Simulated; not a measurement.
System: EuCuO2, space group R-3m.

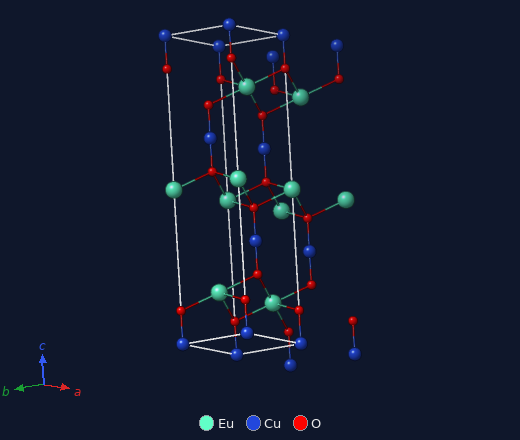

The structure (europium green, copper blue, oxygen red). 2×1×1 conventional cells are drawn. Some periodic images of atoms are drawn too.

Symmetry: R-3m, No. 166, trigonal system. The conventional cell has a = 3.630 Å, b = 3.630 Å, c = 17.070 Å, α = 90.00°, β = 90.00°, γ = 120.00°. Nearest to Eu lie 6 O at 2.32 Å. Cu has 2 O at 1.84 Å nearest. Nearest to O lie 1 Cu at 1.84 Å and 3 Eu at 2.32 Å. Farther neighbours and most contacts between anions are not listed.

```
Eu Cu O
1.0
     1.81500    1.04789    5.69000
    -1.81500    1.04789    5.69000
     0.00000   -2.09578    5.69000
Eu Cu O
1 1 2
Cartesian
  0.0000 0.0000 8.5350
  0.0000 0.0000 0.0000
  0.0000 0.0000 1.8436
  0.0000 0.0000 15.2264
```

Method: PBEsol with U = 6 eV on Eu f and U = 6 eV on Cu d; plane-wave spin-polarised DFT, collinear, default PAW files, self-consistent single point. Settings: cutoff 420 eV, 8×8×8 k-mesh, Fermi-Dirac occupations, smearing width 0.02 eV, search for lower states off, initial order ferro ++, supercell matrix ([1, 0, 0], [0, 1, 0], [0, 0, 1]), start orbitals matrices of the lowest run, starting moments 7 1 0 0 μB. The run is spin-polarised. Functional: PBEsol with U = 6 eV on Eu f and U = 6 eV on Cu d. The cell is a database entry; whether it is the phase that this substance takes at low temperature was not checked, so the results belong to this structure alone. The program's own search for lower states was off in the run that this rests on. Open f shells have many stationary orbital fillings and no spin–orbit coupling acts here, so the state need not be the lowest and spin-only moments miss the orbital part.

Give the site moment at this level of theory.

The site moments add up to 5.78 μB, near the cell's 6.00 μB; the rest lies between the atoms. Symmetry leaves 3 kinds of site among the 4 atoms, and equivalent atoms carry values of equal size. Of the site moment by atom, the largest in size is 5.90 μB, on Eu1.

Site moment by atom:

| atom | site moment (μB) |
| --- | --- |
| Eu1 | 5.90 |
| Cu2 | -0.01 |
| O3 | -0.05 |
| O4 | -0.05 |

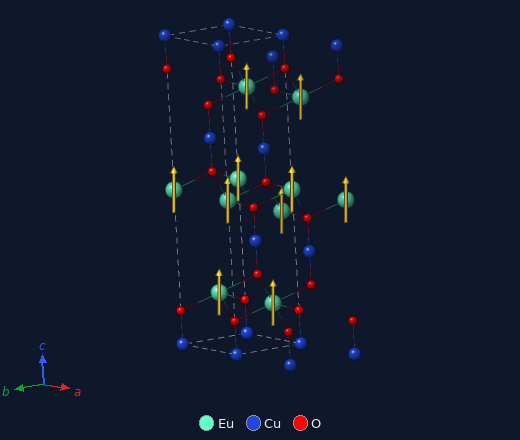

Site moment as arrows, the longest 5.90 μB. Up and down stand for the sign. Arrows give size and sign along the axis of quantisation, drawn up and down the page. 2×1×1 conventional cells are drawn.

Measured cost: 59 s on 2 threads of Arm Neoverse V2, shared host (SCF, PBEsol+U, spin-polarised, EuCuO2, 4 atoms, k-mesh 8×8×8, cutoff 420 eV).

[Logs and program files are shortened in this print: banners, set-up blocks, solver, clock and traceback lines can be left out without a mark of their own.]

[Logs are printed without paths, hosts, clocks, repeated set-up lines and the standing remarks that a program may print on its own settings, such as how far it seeks lower states.]

[Hosts, paths, dates, database ids (printed as entryN), source tags and the programs' standing remarks are cut or masked in the printed files.]

[Where a cell is said to come from a database of computed structures, the database is the Materials Project.]
